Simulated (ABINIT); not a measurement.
# The band structure of CsBr

CsBr in the cubic space group Pm3̄m, a = 4.286 Å. The bands below were calculated in ABINIT with the PBE functional (a plane-wave cutoff of 517 eV). Dots are the computed points. Zero is the top of the valence band.

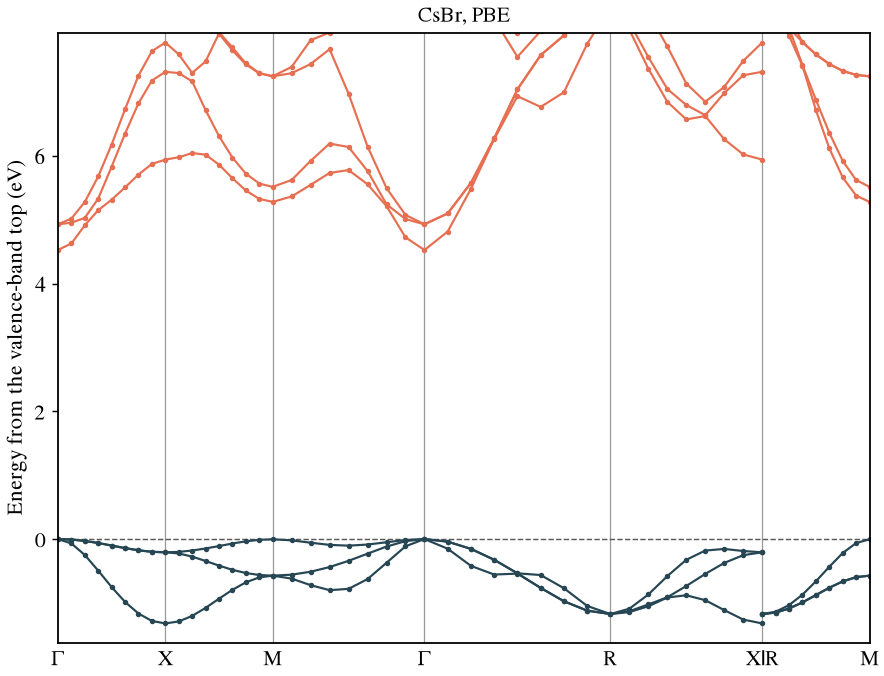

Both band edges lie at Γ on this path. The gap is 4.53 eV and direct on this path, to within 0.01 eV. Another maximum, at M, lies only 4 meV lower. The top valence bands (3 of them) reach down to −1.3 eV. Gaps from PBE tend to fall short of measured ones, often by a third or more. Spin–orbit coupling isn't included.

Measured cost of this study's runs, whether or not they are used above (ABINIT, PBE, CsBr, 2 atoms, cutoff 19 Ha), all on 1 thread of Arm Neoverse N1, shared host:

| run | k-mesh | wall time |
| --- | --- | --- |
| SCF | 6×6×6 | 22 s |
| bands | – | 38 s |

Each time is that of one step. Some steps read the files of earlier runs, which need not all be listed here.
